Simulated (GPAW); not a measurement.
The O K edge of atom 2 in CdO (Monteponite, Fm-3m), with 6 Cd at 2.35 Å (octahedral, site symmetry m-3m), was computed in 2 ways: excited-electron core hole (neutral cell) and no core hole. Program and functional: GPAW, revPBE, Gaussian full width 0.9 eV up to 4 eV, rising linearly to 3.5 eV at 25 eV; cells of 2 and 16 atoms (the run without a hole in the smaller).

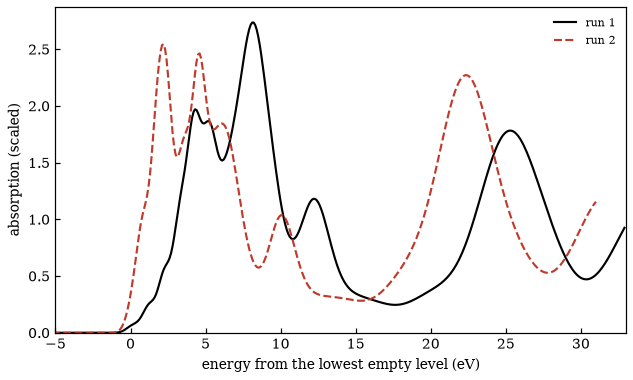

Each run is counted from its own lowest empty level or Fermi level and scaled to a mean of 1 over its first 20 eV.

Which run is which?

Run 1: no core hole (area from −2 to 6 eV 6.1, main maxima 4.3 eV (1.97), 8.2 eV (2.74) and 12.2 eV (1.18)). Run 2: excited-electron core hole (neutral cell) (area from −2 to 6 eV 10.7, main maxima 2.2 eV (2.55), 4.6 eV (2.46), 6.1 eV (1.85) and 22.3 eV (2.27)). With each curve scaled to its own mean, the area from −2 to 6 eV with the hole is 10.7 against 6.1, and the centre of weight from −1 to 20 eV moves by -1.1 eV: the hole pulls the absorber's empty states down.

Run times and hardware (GPAW, revPBE, CdO, cutoff 500 eV), all on 4 MPI ranks of Arm Neoverse V2, shared host:

| run | atoms | k-mesh | spectrum's k-mesh | empty bands | core hole | wall time |
| --- | --- | --- | --- | --- | --- | --- |
| SCF | 2 | 9×9×9 | – | – | – | 3.8 s |
| core-level spectrum | 2 | 12×12×12 | 11×11×11 | 19 | – | 15 s |
| core-level spectrum | 16 | 5×5×5 | 6×6×6 | 126 | XCH | 3 min |

[Hosts, paths, dates, database ids (printed as entryN), source tags and the programs' standing remarks are cut or masked in the printed files.]

[Lists of maxima count a maximum above −3 eV only where it reaches 4 % of the highest in the window and stands out from its surroundings by 2 % of it (1.5 % where it reaches 55 %); shoulders and weaker maxima are passed over, and of the rest the first, up to two pre-edge ones and the few strongest are named.]
